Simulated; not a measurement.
Run report: Al4N4H4F4, molecular dynamics

- system: Al4N4H4F4 ((FAlNH)4 cubane)
- method: UKS r2SCAN-d3bjatm/def2-SVP

The geometry comes from this level: PBE-D4/def2-SVP.

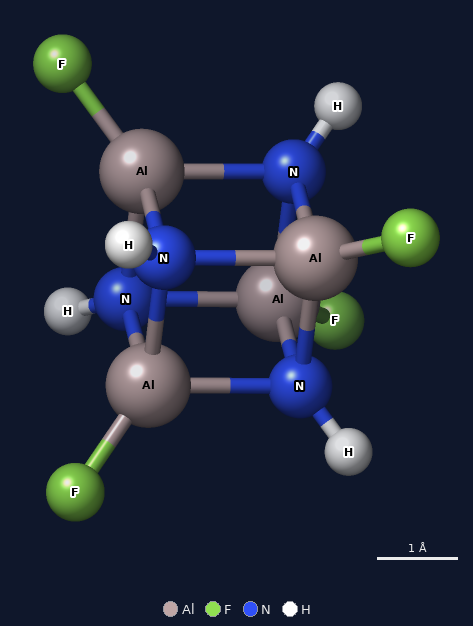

*The starting structure (ball-and-stick view, seen on its broad side). Sticks mark near contacts.*

## Input
```yaml
crystal:
  periodic: [false, false, false]
  atoms:
    - {symbol: Al, position_ang: [-0.803543, 1.464738, 0.043285]}
    - {symbol: F, position_ang: [-1.610864, 2.935411, 0.086306]}
    - {symbol: N, position_ang: [-1.167982, -0.038270, 1.203634]}
    - {symbol: Al, position_ang: [-1.091028, -1.224634, -0.320943]}
    - {symbol: F, position_ang: [-2.186201, -2.454733, -0.643367]}
    - {symbol: N, position_ang: [-0.733832, 0.279106, -1.482562]}
    - {symbol: Al, position_ang: [1.163379, 0.038040, -1.199188]}
    - {symbol: F, position_ang: [2.332003, 0.076497, -2.403075]}
    - {symbol: N, position_ang: [1.095037, 1.229437, 0.322257]}
    - {symbol: Al, position_ang: [0.731117, -0.278162, 1.476818]}
    - {symbol: F, position_ang: [1.464895, -0.557300, 2.960110]}
    - {symbol: N, position_ang: [0.806716, -1.470282, -0.043373]}
    - {symbol: H, position_ang: [-1.880942, -0.061453, 1.939215]}
    - {symbol: H, position_ang: [-1.182224, 0.449855, -2.387945]}
    - {symbol: H, position_ang: [1.764168, 1.980146, 0.518805]}
    - {symbol: H, position_ang: [1.299291, -2.368387, -0.069976]}
basis:
  gaussian: {orbitals: def2-SVP}
magnetization: {spin_polarized: true, initial_magnetization: 0}
hamiltonian: {xc: {name: r2SCAN}, dispersion: d3bjatm}
md: {timestep: 0.5 fs, n_steps: 25, ensemble: nvt_nose_hoover, temperature: 1000, initial_velocities: maxwell_boltzmann, seed: 617}
scf: {omitted_lower_state_checks: [starts]}
```

Run as:
```bash
dft run in.yaml --threads 2 --pin off --events-out ev --progress --plain --max-ram 32768MiB --backend cuda --devices 0, --max-vram 18GiB
```

## Log
```
Functional definition: r2SCAN
  name "r2SCAN"
  cite "Furness, Kaplan, Ning, Perdew & Sun, J. Phys. Chem. Lett. 11, 8208 (2020) doi:10.1021/acs.jpclett.0c02405"
  cite "Furness, Kaplan, Ning, Perdew & Sun, J. Phys. Chem. Lett. 11, 9248 (2020) doi:10.1021/acs.jpclett.0c03077"
  parent r2scan
  parameter k0 = 0.174
  parameter k1 = 0.065
  parameter a1 = 4.9479
  exchange = r2scan_x(k0 = k0, k1 = k1, a1 = a1)
  correlation = r2scan_c
these checks for a lower state are left out or cut short: starts
2284 factors; their error is unknown
mean field evaluation 1: about -43239.0118 eV, gradient 9.0e1 eV
mean field evaluation 2: about -43186.0258 eV, gradient 1.4e2 eV
mean field evaluation 4: about -43268.9808 eV, gradient 7.5e0 eV
mean field evaluation 8: about -43269.1876 eV, gradient 3.6e-1 eV
mean field evaluation 16: about -43269.0454 eV, gradient 3.0e-5 eV
mean field -43269.04541394 eV, -1590.1080901499 hartree, gradient 3.0e-5 eV, S^2 0.000000; 0 other end points of the search recorded, 0 dependent functions left out
the calculation of the forces begins
reference -43269.04543851 eV, -1590.1080910530 hartree; 60, 60 occupied and 144, 144 virtual orbitals, 2284 factors
md step     0: t =     0.00 fs  T =  1000.0 K  F+E_penalty+E_count = -43269.22412573 eV  E_kin = 1.809640 eV  conserved = -43267.41448574 eV  (32 SCF iters)
these checks for a lower state are left out or cut short: starts, cluster_reference, orbital_swaps, neighbouring_geometries, increment
2284 factors; their error is unknown
mean field -43269.03744925 eV, -1590.1077974528 hartree, gradient 2.6e-5 eV, S^2 0.000000; 0 other end points of the search recorded, 0 dependent functions left out
[... from here on the field's lines of each further geometry are left out, up to the last ...]
md step     1: t =     0.50 fs  T =   995.6 K  F+E_penalty+E_count = -43269.21615412 eV  E_kin = 1.801734 eV  conserved = -43267.41442002 eV  (35 SCF iters)
md step     2: t =     1.00 fs  T =   980.7 K  F+E_penalty+E_count = -43269.18884393 eV  E_kin = 1.774638 eV  conserved = -43267.41420635 eV  (35 SCF iters)
md step     3: t =     1.50 fs  T =   956.9 K  F+E_penalty+E_count = -43269.14563793 eV  E_kin = 1.731720 eV  conserved = -43267.41392088 eV  (35 SCF iters)
md step     4: t =     2.00 fs  T =   926.9 K  F+E_penalty+E_count = -43269.09106415 eV  E_kin = 1.677406 eV  conserved = -43267.41366682 eV  (36 SCF iters)
md step     5: t =     2.50 fs  T =   892.8 K  F+E_penalty+E_count = -43269.02912137 eV  E_kin = 1.615606 eV  conserved = -43267.41353628 eV  (36 SCF iters)
md step     6: t =     3.00 fs  T =   855.6 K  F+E_penalty+E_count = -43268.96188363 eV  E_kin = 1.548365 eV  conserved = -43267.41355948 eV  (37 SCF iters)
md step     7: t =     3.50 fs  T =   815.3 K  F+E_penalty+E_count = -43268.88903582 eV  E_kin = 1.475418 eV  conserved = -43267.41368807 eV  (37 SCF iters)
md step     8: t =     4.00 fs  T =   770.8 K  F+E_penalty+E_count = -43268.80863135 eV  E_kin = 1.394928 eV  conserved = -43267.41381517 eV  (38 SCF iters)
md step     9: t =     4.50 fs  T =   721.2 K  F+E_penalty+E_count = -43268.71875312 eV  E_kin = 1.305093 eV  conserved = -43267.41382670 eV  (36 SCF iters)
md step    10: t =     5.00 fs  T =   666.4 K  F+E_penalty+E_count = -43268.61928361 eV  E_kin = 1.205865 eV  conserved = -43267.41365381 eV  (37 SCF iters)
md step    11: t =     5.50 fs  T =   607.8 K  F+E_penalty+E_count = -43268.51296034 eV  E_kin = 1.099970 eV  conserved = -43267.41330726 eV  (37 SCF iters)
md step    12: t =     6.00 fs  T =   548.6 K  F+E_penalty+E_count = -43268.40521477 eV  E_kin = 0.992752 eV  conserved = -43267.41287458 eV  (37 SCF iters)
md step    13: t =     6.50 fs  T =   492.3 K  F+E_penalty+E_count = -43268.30281344 eV  E_kin = 0.890846 eV  conserved = -43267.41248632 eV  (39 SCF iters)
md step    14: t =     7.00 fs  T =   442.2 K  F+E_penalty+E_count = -43268.21183507 eV  E_kin = 0.800213 eV  conserved = -43267.41225764 eV  (39 SCF iters)
md step    15: t =     7.50 fs  T =   400.3 K  F+E_penalty+E_count = -43268.13588643 eV  E_kin = 0.724415 eV  conserved = -43267.41223355 eV  (39 SCF iters)
md step    16: t =     8.00 fs  T =   366.9 K  F+E_penalty+E_count = -43268.07540182 eV  E_kin = 0.663932 eV  conserved = -43267.41236921 eV  (37 SCF iters)
md step    17: t =     8.50 fs  T =   340.8 K  F+E_penalty+E_count = -43268.02831682 eV  E_kin = 0.616801 eV  conserved = -43267.41256044 eV  (19 SCF iters)
md step    18: t =     9.00 fs  T =   320.6 K  F+E_penalty+E_count = -43267.99167073 eV  E_kin = 0.580173 eV  conserved = -43267.41269899 eV  (37 SCF iters)
md step    19: t =     9.50 fs  T =   305.0 K  F+E_penalty+E_count = -43267.96330369 eV  E_kin = 0.551957 eV  conserved = -43267.41271566 eV  (39 SCF iters)
md step    20: t =    10.00 fs  T =   293.9 K  F+E_penalty+E_count = -43267.94294825 eV  E_kin = 0.531893 eV  conserved = -43267.41260246 eV  (37 SCF iters)
md step    21: t =    10.50 fs  T =   288.3 K  F+E_penalty+E_count = -43267.93237357 eV  E_kin = 0.521705 eV  conserved = -43267.41240871 eV  (38 SCF iters)
md step    22: t =    11.00 fs  T =   289.7 K  F+E_penalty+E_count = -43267.93459314 eV  E_kin = 0.524316 eV  conserved = -43267.41222805 eV  (36 SCF iters)
md step    23: t =    11.50 fs  T =   299.7 K  F+E_penalty+E_count = -43267.95239130 eV  E_kin = 0.542411 eV  conserved = -43267.41216394 eV  (38 SCF iters)
md step    24: t =    12.00 fs  T =   318.8 K  F+E_penalty+E_count = -43267.98671885 eV  E_kin = 0.576886 eV  conserved = -43267.41228106 eV  (36 SCF iters)
the calculation of the forces begins
reference -43267.85686457 eV, -1590.0644117662 hartree; 60, 60 occupied and 144, 144 virtual orbitals, 2284 factors
these checks for a lower state are left out or cut short: starts
2284 factors; their error is unknown
mean field -43267.85683979 eV, -1590.0644108554 hartree, gradient 2.5e-5 eV, S^2 0.000000; 0 other end points of the search recorded, 0 dependent functions left out
the calculation of the forces begins
reference -43267.85686457 eV, -1590.0644117662 hartree; 60, 60 occupied and 144, 144 virtual orbitals, 2284 factors
md step    25: t =    12.50 fs  T =   345.9 K  F+E_penalty+E_count = -43268.03569624 eV  E_kin = 0.625881 eV  conserved = -43267.41256860 eV  (20 SCF iters)
```

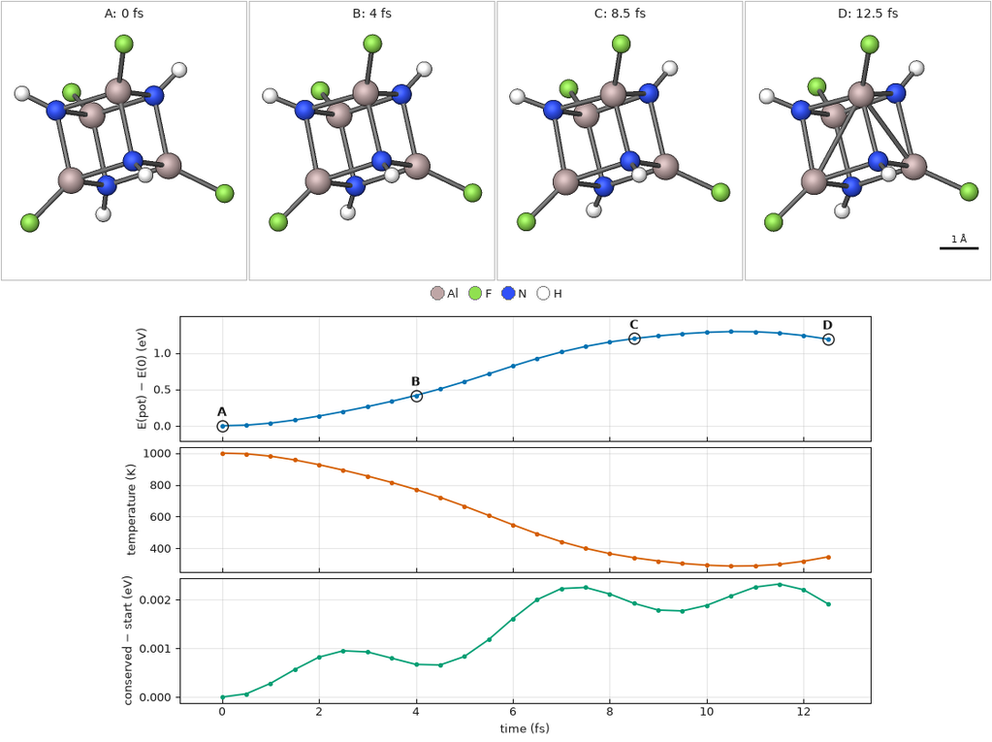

*Frames of the molecular dynamics (ball-and-stick, seen at a tilt) above the curves, on which the letters mark them.*

The trajectory kept here has 26 frames over 12.5 fs. The temperature starts at 1000 K, ranges from 288 to 1000 K and averages 346 K over the second half. The potential energy ends 1.188 eV above its first value. The conserved quantity stays within 0.0023 eV. After an unweighted best fit of the last frame on the first, the root-mean-square displacement is 0.12 Å, and H16 has moved furthest (0.28 Å).

```
Total energy: -43268.03572103 eV, -1590.0709846198 hartree
Atom 0 at    -0.856270     1.518987     0.129708 Å, force     2.185058    -3.493404    -2.276865 eV/Å
Atom 1 at    -1.589085     2.929859     0.072573 Å, force    -1.233961     2.307281     0.255477 eV/Å
Atom 2 at    -1.159720    -0.081252     1.133675 Å, force    -1.151895     1.354974     2.149468 eV/Å
Atom 3 at    -1.153636    -1.236127    -0.249957 Å, force     2.539899     0.232192    -2.754044 eV/Å
Atom 4 at    -2.171493    -2.466928    -0.563880 Å, force    -0.863550    -0.891658    -0.034683 eV/Å
Atom 5 at    -0.781445     0.265042    -1.479253 Å, force     0.498709     0.857226     0.041950 eV/Å
Atom 6 at     1.193843     0.083180    -1.247072 Å, force    -2.204669    -0.955606     1.351572 eV/Å
Atom 7 at     2.432927     0.011273    -2.295984 Å, force     0.949592     0.267346    -1.129940 eV/Å
Atom 8 at     1.102296     1.197027     0.276021 Å, force    -1.347737     0.908516     0.374378 eV/Å
Atom 9 at     0.671163    -0.233663     1.407235 Å, force     3.133027    -2.105371     1.122462 eV/Å
Atom 10 at     1.454008    -0.609555     2.916190 Å, force    -1.019567     0.588142    -1.412243 eV/Å
Atom 11 at     0.923051    -1.464803    -0.150515 Å, force    -2.067014     1.434433     0.779468 eV/Å
Atom 12 at    -1.833210    -0.061186     1.907629 Å, force     0.174147    -0.241618    -0.112741 eV/Å
Atom 13 at    -1.035525     0.534951    -2.453724 Å, force    -0.285148    -0.426917     0.944447 eV/Å
Atom 14 at     1.702133     1.975557     0.461378 Å, force     0.700773     0.613111     0.302335 eV/Å
Atom 15 at     1.488197    -2.277398    -0.356760 Å, force    -0.007664    -0.448645     0.398960 eV/Å
Dipole moment:    -0.313482     0.434750     0.101677 e Å
Checks for a lower state left out: starts
```

## Trajectory as extended XYZ (Å, eV, eV/Å), 6 of the 26 frames kept, from step=0 to step=25
```
16
Properties=species:S:1:pos:R:3:forces:R:3 step=0 time_fs=0.0 energy=-43269.22413 temperature=1000.0
Al   -0.8035    1.4647    0.0433   -0.0495   0.0880   0.0016
F    -1.6109    2.9354    0.0863    0.1848  -0.3361  -0.0096
N    -1.1680   -0.0383    1.2036    0.0658   0.0029  -0.0652
Al   -1.0910   -1.2246   -0.3209   -0.0650  -0.0751  -0.0199
F    -2.1862   -2.4547   -0.6434    0.2502   0.2814   0.0737
N    -0.7338    0.2791   -1.4826    0.0399  -0.0145   0.0825
Al    1.1634    0.0380   -1.1992    0.0711   0.0030  -0.0716
F     2.3320    0.0765   -2.4031   -0.2673  -0.0089   0.2751
N     1.0950    1.2294    0.3223   -0.0597  -0.0689  -0.0187
Al    0.7311   -0.2782    1.4768    0.0434  -0.0160   0.0897
F     1.4649   -0.5573    2.9601   -0.1676   0.0637  -0.3392
N     0.8067   -1.4703   -0.0434   -0.0453   0.0810   0.0020
H    -1.8809   -0.0615    1.9392    0.1776   0.0056  -0.1842
H    -1.1822    0.4499   -2.3879    0.1121  -0.0429   0.2260
H     1.7642    1.9801    0.5188   -0.1674  -0.1874  -0.0488
H     1.2993   -2.3684   -0.0700   -0.1230   0.2244   0.0067
16
Properties=species:S:1:pos:R:3:forces:R:3 step=5 time_fs=2.5 energy=-43269.02912 temperature=892.8
Al   -0.8229    1.4906    0.0665    1.1378  -1.9102  -0.8056
F    -1.5990    2.9203    0.0825   -0.5860   1.0750   0.1185
N    -1.1616   -0.0545    1.1826   -0.5457   0.4983   0.6507
Al   -1.1105   -1.2280   -0.3003    0.8876   0.1185  -0.7699
F    -2.1804   -2.4544   -0.6275   -0.1335  -0.1045   0.0394
N    -0.7471    0.2721   -1.4865   -0.0317   0.4965  -0.4290
Al    1.1774    0.0496   -1.2146   -1.0182  -0.3269   0.7723
F     2.3470    0.0626   -2.3759    0.3530   0.0810  -0.4251
N     1.1030    1.2164    0.3120   -1.1309  -0.3915  -0.1551
Al    0.7104   -0.2636    1.4586    1.1541  -0.7431   0.6733
F     1.4678   -0.5703    2.9592   -0.5756   0.2717  -0.9519
N     0.8396   -1.4777   -0.0665   -0.9116   1.0239   0.1183
H    -1.8744   -0.0366    1.9277    0.3690  -0.1377  -0.3411
H    -1.1284    0.4917   -2.4373    0.2520  -0.3407   1.1021
H     1.7233    1.9778    0.4910    0.7021   0.6877   0.2462
H     1.3548   -2.3430   -0.1659    0.0777  -0.2981   0.1569
16
Properties=species:S:1:pos:R:3:forces:R:3 step=10 time_fs=5.0 energy=-43268.61928 temperature=666.4
Al   -0.8397    1.5122    0.0879    2.2409  -3.8390  -1.4344
F    -1.5890    2.9087    0.0791   -1.3783   2.5517   0.1917
N    -1.1572   -0.0686    1.1641   -0.3677   0.9490   0.5805
Al   -1.1280   -1.2311   -0.2814    1.6936   0.2971  -1.5047
F    -2.1751   -2.4544   -0.6115   -0.5009  -0.4873  -0.0070
N    -0.7602    0.2670   -1.4917    0.6111   0.4750   0.9111
Al    1.1891    0.0605   -1.2283   -1.9890  -0.6230   1.5019
F     2.3631    0.0490   -2.3500    0.9602   0.1447  -1.0684
N     1.1068    1.2025    0.3013   -0.6160   1.0828   0.1592
Al    0.6923   -0.2506    1.4418    2.1073  -1.3791   1.0895
F     1.4690   -0.5825    2.9554   -0.8779   0.4420  -1.3599
N     0.8689   -1.4811   -0.0891   -1.1502   0.9955   0.1732
H    -1.8501   -0.0197    1.9002   -0.2232  -0.2273   0.3147
H    -1.0635    0.5156   -2.4311   -0.3676  -0.1615   0.0007
H     1.7155    2.0059    0.4753    0.0625  -0.2362   0.0934
H     1.4121   -2.3306   -0.2521   -0.2047   0.0156   0.3587
16
Properties=species:S:1:pos:R:3:forces:R:3 step=15 time_fs=7.5 energy=-43268.13589 temperature=400.3
Al   -0.8516    1.5253    0.1062    2.9162  -5.0165  -1.8649
F    -1.5833    2.9050    0.0762   -1.8792   3.5102   0.2140
N    -1.1545   -0.0786    1.1482   -0.5669   1.3003   0.9739
Al   -1.1417   -1.2335   -0.2659    2.2575   0.3750  -2.1415
F    -2.1713   -2.4560   -0.5955   -0.7782  -0.7875  -0.0454
N    -0.7708    0.2640   -1.4930    0.9623   0.3878   1.8477
Al    1.1964    0.0700   -1.2387   -2.5927  -0.8437   1.9072
F     2.3822    0.0358   -2.3275    1.3481   0.1861  -1.4603
N     1.1078    1.1930    0.2913   -0.2851   2.1316   0.4135
Al    0.6788   -0.2407    1.4274    2.8028  -1.8459   1.3091
F     1.4674   -0.5933    2.9473   -1.0553   0.5573  -1.5639
N     0.8932   -1.4802   -0.1111   -1.2675   0.8673   0.2327
H    -1.8366   -0.0162    1.8888   -0.3433  -0.2788   0.4656
H    -1.0192    0.5302   -2.4241   -0.7270   0.0256  -0.8217
H     1.7133    2.0221    0.4657   -0.3349  -0.8498  -0.0034
H     1.4575   -2.3177   -0.3170   -0.4569   0.2810   0.5374
16
Properties=species:S:1:pos:R:3:forces:R:3 step=20 time_fs=10.0 energy=-43267.94295 temperature=293.9
Al   -0.8571    1.5275    0.1203    2.8740  -4.8692  -2.1360
F    -1.5834    2.9121    0.0740   -1.8130   3.4086   0.2262
N    -1.1546   -0.0831    1.1368   -1.2722   1.5040   2.0082
Al   -1.1505   -1.2352   -0.2550    2.5313   0.3156  -2.5870
F    -2.1700   -2.4600   -0.5796   -0.9075  -0.9350  -0.0565
N    -0.7775    0.2628   -1.4873    0.6332   0.8345   0.4588
Al    1.1981    0.0777   -1.2449   -2.6720  -0.9564   1.8557
F     2.4054    0.0232   -2.3094    1.3513   0.2221  -1.4724
N     1.1072    1.1920    0.2829   -1.0367   1.3707   0.3503
Al    0.6715   -0.2349    1.4159    3.1663  -2.0897   1.3053
F     1.4624   -0.6024    2.9342   -1.1037   0.6090  -1.5815
N     0.9119   -1.4753   -0.1319   -1.7811   1.3476   0.5163
H    -1.8398   -0.0294    1.9009    0.2212  -0.3216  -0.1529
H    -1.0146    0.5427   -2.4532   -0.4055  -0.3736   0.5805
H     1.6970    1.9959    0.4575    0.3903   0.1366   0.2114
H     1.4784   -2.2921   -0.3510   -0.1759  -0.2034   0.4737
16
Properties=species:S:1:pos:R:3:forces:R:3 step=25 time_fs=12.5 energy=-43268.03570 temperature=345.9
Al   -0.8563    1.5190    0.1297    2.1851  -3.4934  -2.2769
F    -1.5891    2.9299    0.0726   -1.2340   2.3073   0.2555
N    -1.1597   -0.0813    1.1337   -1.1519   1.3550   2.1495
Al   -1.1536   -1.2361   -0.2500    2.5399   0.2322  -2.7540
F    -2.1715   -2.4669   -0.5639   -0.8636  -0.8917  -0.0347
N    -0.7814    0.2650   -1.4793    0.4987   0.8572   0.0420
Al    1.1938    0.0832   -1.2471   -2.2047  -0.9556   1.3516
F     2.4329    0.0113   -2.2960    0.9496   0.2673  -1.1299
N     1.1023    1.1970    0.2760   -1.3477   0.9085   0.3744
Al    0.6712   -0.2337    1.4072    3.1330  -2.1054   1.1225
F     1.4540   -0.6096    2.9162   -1.0196   0.5881  -1.4122
N     0.9231   -1.4648   -0.1505   -2.0670   1.4344   0.7795
H    -1.8332   -0.0612    1.9076    0.1741  -0.2416  -0.1127
H    -1.0355    0.5350   -2.4537   -0.2851  -0.4269   0.9444
H     1.7021    1.9756    0.4614    0.7008   0.6131   0.3023
H     1.4882   -2.2774   -0.3568   -0.0077  -0.4486   0.3990
```

## Results in brief

- outcome: finished
- mean temperature over the second half: 346 K
- trajectory: 25 steps, 12.5 fs
- ensemble: nvt_nose_hoover
- temperature in the input: 1000 K
- time step: 0.5 fs
- potential energy (last step): −43268.0357 eV
- mean-field energy (last step): −43267.8569 eV
- dispersion energy (last step): −0.1789 eV
- SCF solution under orbital rotations (last step): stable
- largest force (length of the vector) (last step): 4.708 eV/Å
- dipole moment (last step): 2.62 D
- hardware: 2 CPU threads and a GPU, shared host
- wall time: 2.1 min (CPU time 2.5 min)
- peak memory: 1.1 GiB

## Notes

So short a trajectory is not equilibrated. The mean temperature stays far from the 1000 K of the thermostat over the second half: the run isn't equilibrated.

Hardware: one NVIDIA H100 GPU, with 2 threads of AMD EPYC 7R13. The machine and GPU were shared with other jobs. The program was a development build.
